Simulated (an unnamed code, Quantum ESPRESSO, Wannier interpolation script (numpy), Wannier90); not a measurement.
# Fe: anisotropy of the anomalous Hall effect, part 2 of 2

Aim: see how the Hall vector of Fe follows the direction of the moments.

unnamed code; PBEsol, plane waves, spinors with spin–orbit coupling; Wannier interpolation.

So far. Step 4 (Interpolation on dense meshes): On the meshes from coarse to fine the spin Hall component z:xy at 300 K reads 74, 66 and 85 (hbar/e) S/cm. The last step changes it by about 22 %, so the sum is not converged. Step 5 (Self-consistent run, the unnamed code): The run ends ferromagnetic, in the typed pattern.

The database entry behind the starting cell differs from later determinations by our own check (an axis about 0.7 % long against later determinations), so it need not match the best structure at ambient conditions.

### 7. Sums over the zone

Level of this step: Wannier interpolation of PBEsol plane-wave DFT on spinors with spin-orbit coupling, norm-conserving fully relativistic potentials; rigid bands, intrinsic parts; majority spin along the axis (Wannier interpolation script (numpy)).

The script again builds its own model from the overlaps and sums it.

berry.in reads:

```
seed = w
model = projections
fermi_energy = 17.10912
temperature = 300
threads = 2
electrons = 8
moments = 1.293 1.293 1.293
meshes = 35 35 35  70 70 70  105 105 105
reduce_mesh = true
outer_window = 8.8 61.87
frozen_window = 8.8 20.11
subspace_iterations = 15
spread_steps = 150
start = atomic
broadening = 0.1
plane = -0.5 -0.5 -0.0  1 0 0  0 1 0
plane_points = 61
node_window = 0.2
node_mesh = 14
tight_binding_limit = true
bands_file = bands.tsv
path = 0 0 0  0.5 -0.5 0.5  -0 0 0.5  0 0 0  0.25 0.25 0.25  0.5 -0.5 0.5
check_window = 1.5
```

Started as:

```
$ python berry.py berry.in
```

The program printed:

```text
Wannier interpolation of Berry-phase quantities

 bands 44, functions 18, k-points 343 (7 7 7), neighbours 12
 states in the outer window: 28 to 35; frozen: 10 to 12
 subspace: Omega_I = 10.7609 A^2 after 15 iterations; least singular value of the projections 7.73e-02; spread descent 15 steps; share on the trial orbitals 0.9907
 total spread 17.5039 A^2
   n      centre (A)                     spread (A^2)
   1    0.0000    0.0000    0.0000     1.4075
   2    0.0000    0.0000    0.0000     1.4292
   3    0.0000    0.0000    0.0000     1.6193
   4    0.0000    0.0000    0.0000     1.6500
   5    0.0000    0.0000    0.0000     1.6193
   6    0.0000    0.0000    0.0000     1.6500
[...]
sums are averaged over 12 operations of the point group (6 with time reversal)
 Fermi level of the model for 8 electrons at 300 K: 17.1002 eV (-9 meV from the typed one)

 bands on the path within 1.5 eV of the Fermi level: miss against the run's own, r.m.s. 7.1 meV, largest 26 meV (695 levels)
 model ready after 12 s

 anomalous Hall conductivity at the Fermi level (S/cm)
   mesh            T = 0: yz          zx          xy    |  T: yz          zx          xy       seconds   points summed
   35   35   35       -419.5      -419.5      -419.5  |      -421.7      -421.7      -421.7       9.9     42875
   70   70   70       -445.9      -445.9      -445.9  |      -472.9      -472.9      -472.9       9.1     39788
  105  105  105       -470.4      -470.4      -470.4  |      -486.8      -486.8      -486.8      26.5    117992
 mesh 35 35 35: spin Hall z:xy x:yz y:zx     418.7     418.7     418.7; orbital    2162.4    2162.4    2162.4; Nernst  -0.064  -0.064  -0.064
 mesh 70 70 70: spin Hall z:xy x:yz y:zx     382.8     382.8     382.8; orbital    2296.3    2296.3    2296.3; Nernst  -0.764  -0.764  -0.764
 mesh 105 105 105: spin Hall z:xy x:yz y:zx     510.7     510.7     510.7; orbital    2231.0    2231.0    2231.0; Nernst  -0.010  -0.010  -0.010
 without the off-diagonal position elements, mesh 70 70 70, at T:      -470.1      -470.1      -470.1
 largest part removed by the averaging on the shifted mesh 35 35 35 (noise of model and mesh): ahc 33, shc 62, ohc 93

 at the Fermi level, T = 300 K: states below 8.000, density of states 1.123 /eV a cell
 anomalous Nernst conductivity yz zx xy (A/(m K)):    -0.010    -0.010    -0.010
 plasma energies xx yy zz (eV):    6.157    6.157    6.157
 spin moment of the model (muB):    1.336    1.336    1.336
 orbital moment about the atoms (muB):   0.0321   0.0321   0.0321
 spin Hall conductivity ((hbar/e) S/cm); rows current, columns field
   x         0.0     -178.5      178.5
           198.7        8.9      510.7
          -198.7     -510.7       -8.9
   y        -8.9     -198.7     -510.7
           178.5        0.0     -178.5
           510.7      198.7        8.9
   z         8.9      510.7      198.7
          -510.7       -8.9     -198.7
          -178.5      178.5        0.0
 orbital (atom-centred) Hall conductivity ((hbar/e) S/cm); rows current, columns field
   x         0.0       -2.5        2.5
           -20.3       -9.3     2231.0
            20.3    -2231.0        9.3
   y         9.3       20.3    -2231.0
             2.5        0.0       -2.5
          2231.0      -20.3       -9.3
   z        -9.3     2231.0      -20.3
         -2231.0        9.3       20.3
            -2.5        2.5        0.0
[...]
curvature map on 61 x 61 points: largest |Omega| x y z (A^2)       17.7       17.7       20.6

 touching points of neighbouring bands within 0.2 eV: 6 found (3 s; the search isn't exhaustive)
    k (fractional)              lower band  E-EF (eV)  Chern number
   0.0108   0.0108   0.0108        9      -0.057 line or unresolved
  -0.4893  -0.4893  -0.4894        5      -0.005 line or unresolved
  -0.0366  -0.0366   0.0581        8      -0.096 line or unresolved
   0.0581  -0.0366  -0.0366        8      -0.096 line or unresolved
  -0.0366   0.0581  -0.0366        8      -0.096 line or unresolved
  -0.0108  -0.0108  -0.0108        9      -0.057 line or unresolved

 done after 67 s
```

Wall time 67 s (2 threads of Arm Neoverse V2, shared host); peak memory 0.63 GiB; 2 min of CPU time.

The model follows the run's bands within 1.5 eV of the Fermi energy to 7.1 meV r.m.s. and 26 meV at worst, inside the 50 and 400 meV that were set as limits.

On the meshes from coarse to fine the Hall conductivity along the spin axis at 300 K reads -730, -819 and -843 S/cm. The last step changes it by about 3 %.

T = 300 K, mesh [105, 105, 105]. Anomalous Hall conductivity, yz = zx = xy against shift of the Fermi energy, zero at the neutral filling:

| shift of the Fermi energy (eV) | anomalous Hall conductivity, yz = zx = xy (S/cm) |
| --- | --- |
| -1.50 | 154 |
| -1.25 | 154 |
| -1.00 | -158 |
| -0.75 | 101 |
| -0.50 | 92.4 |
| -0.25 | -274 |
| 0.00 | -487 |
| 0.25 | -356 |
| 0.50 | -245 |
| 0.75 | -230 |
| 1.00 | -208 |
| 1.25 | -218 |
| 1.50 | -283 |

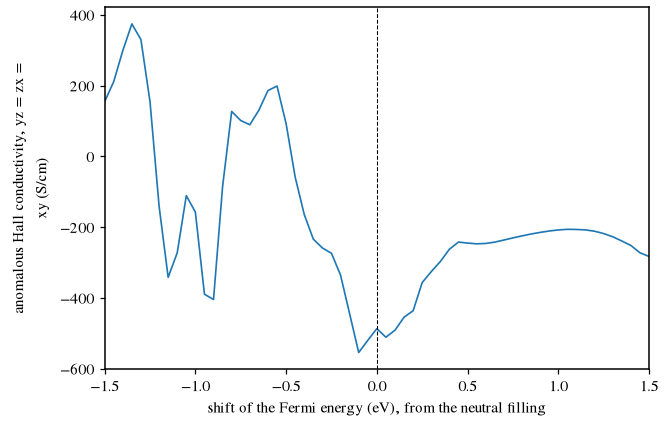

Anomalous Hall conductivity, yz = zx = xy against shift of the Fermi energy.

### 8. Side by side

| run | Hall conductivity along the spin axis (S/cm) | miss along the path near the Fermi energy, r.m.s. (eV) | Hall vector (S/cm) |
| --- | --- | --- | --- |
| spin along (0.00, 0.00, 1.00) | -756 | 0.00700 | (0, 0, -756) |
| spin along (0.58, 0.58, 0.58) | -843 | 0.00707 | (-487, -487, -487) |

### 9. Summary of results

* Hall conductivity along the spin axis, spin along (0.00, 0.00, 1.00): -756 S/cm, in doubt
* Hall conductivity along the spin axis, spin along (0.58, 0.58, 0.58): -843 S/cm

**Reading.** The part along the spin axis is -756 and -843 S/cm for the axes in turn; the spread, 87, is no larger than the last mesh step of the sums (90), so no anisotropy is resolved. In doubt for spin along (0.00, 0.00, 1.00): the Hall value (not converged in the mesh) and the spin Hall value (not converged in the mesh; on the coarsest mesh the averaging over the point group removed a part that isn't small against it). The key l_leaves_out is set in some of the runs alone, so the orbital Hall values in their logs rest on different operators. Some of the Wannier steps also ran the program's own minimisation, which isn't used in the sums. The free energies of the axes agree within 0.05 meV a cell, too close to name an easy axis. Only the intrinsic part is computed; wherever there are carriers, scattering adds side-jump and skew parts of either sign. The typed magnetic state was kept.

Computed beside measured (counted along the magnetisation):

| run | computed (S/cm) | measured | ratio |
| --- | --- | --- | --- |
| spin along (0.00, 0.00, 1.00) | 756 | 1032 | 0.73 |
| spin along (0.58, 0.58, 0.58) | 843 | 1032 | 0.82 |

How well it matches: The last run gives 0.82 of the measured value, fair agreement. The cited paper computes 753 S/cm itself, close to the value here, so the miss is not peculiar to this run. The direction of the moments in the measurement isn't matched here. Measured values hold side-jump and skew-scattering parts, disorder and temperature, and differ between samples; the intrinsic part is sensitive to where the functional puts states near the Fermi energy.

[Logs and program files are shortened in this print: banners, set-up blocks, solver, clock and traceback lines can be left out without a mark of their own.]

[Logs are printed without paths, hosts, clocks, repeated set-up lines and the standing remarks that a program may print on its own settings, such as how far it seeks lower states.]

[Hosts, paths, dates, database ids (printed as entryN), source tags and the programs' standing remarks are cut or masked in the printed files.]

[Where a cell is said to come from a database of computed structures, the database is the Materials Project.]

[Lattice constants of own cells that a recipe calls measured were typed without a cited source.]

[This study's Quantum ESPRESSO runs used version 7.5.]
